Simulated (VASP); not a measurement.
# Electronic density of states of WP₂

WP₂, monoclinic, space group C2/m (No. 12), a = 8.474 Å, b = 3.183 Å, c = 7.465 Å and β = 119.3°. Calculated in VASP with the r²SCAN functional (13 × 13 × 6 k-points). The cell was relaxed with r²SCAN. Zero is the Fermi level.

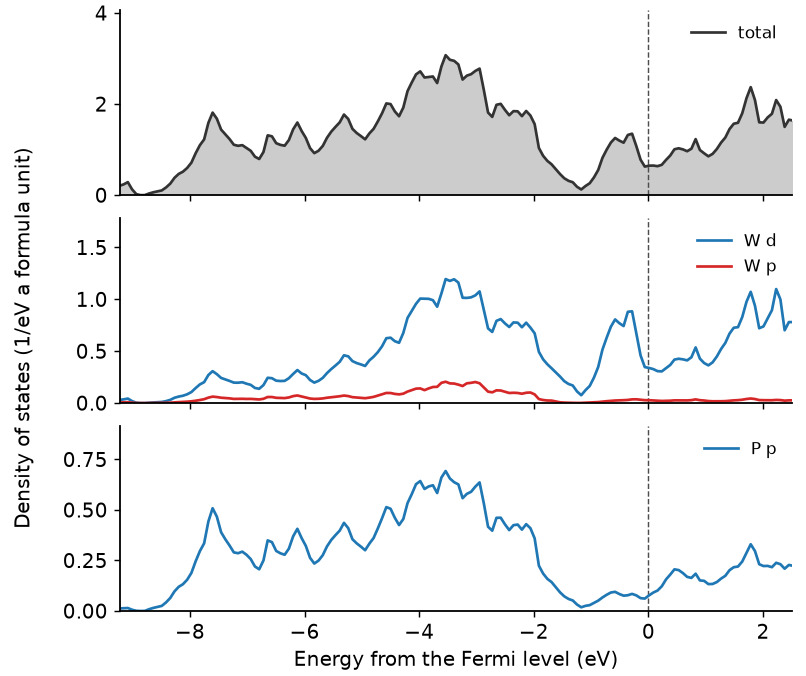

At the Fermi level there are 0.64 states per eV and formula unit; within 0.3 eV of it the states are mostly W d (about 55 %). Free of electron–phonon enhancement, the electronic heat capacity that goes with it has γ = 1.5 mJ/(mol K²). The filled states reach without a break from zero down to about −8.7 eV and hold 12 electrons a formula unit; taken together they are a mix of W d (35 %) and P p (25 %). The run's other 4 electrons a formula unit lie deeper. Shares are parts of the total, and like the curves by orbital they count only what lies inside spheres round the atoms. Spin–orbit coupling is left out; with W in the crystal it would split and shift some of these bands. WP₂ is reported in other crystal structures too.

The run (VASP, SCF and DOS, r2SCAN, P2W, 6 atoms, k-mesh 13×13×6, cutoff 400 eV) took 8.6 min on 4 MPI ranks of Intel Xeon 6975P-C (Granite Rapids), shared host.
